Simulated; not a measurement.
# How the lattice of SrTl takes up heat

SrTl, cubic, space group Pm3̄m (No. 221), a = 3.948 Å. The phonons behind the curve were computed with LDA from force constants that density-functional perturbation theory gave on 3 × 3 × 3 wavevectors (a plane-wave cutoff of 420 eV and 12 × 12 × 12 k-points), at the computed lattice constants.

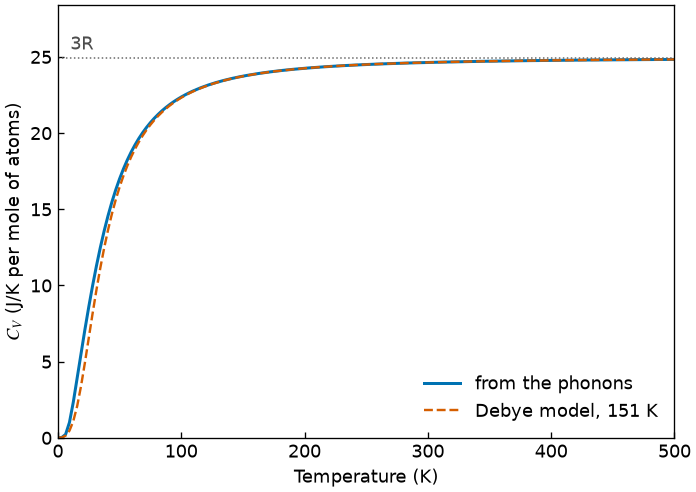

At 300 K the heat capacity is 24.6 J/K per mole of atoms, 99 % of the classical 3R = 24.9. It passes half of the classical value at 34 K. The highest phonon frequency is 124 cm⁻¹, which corresponds to 179 K: far below that temperature the stiffest modes are hardly excited. The dashed line is a Debye model with 151 K, taken from the second moment of the spectrum. It departs most near 22 K, where it is 2.2 J/K lower than the sum over the computed modes. The calculation is harmonic and at constant volume, so a measured heat capacity at constant pressure lies somewhat higher at high temperature.

Measured cost: 91 s on 2 threads of AMD EPYC 9R45 (Zen 5), shared host (DFPT phonons, LDA, SrTl, 2 atoms, k-mesh 12×12×12, cutoff 420 eV, q-mesh 3×3×3).
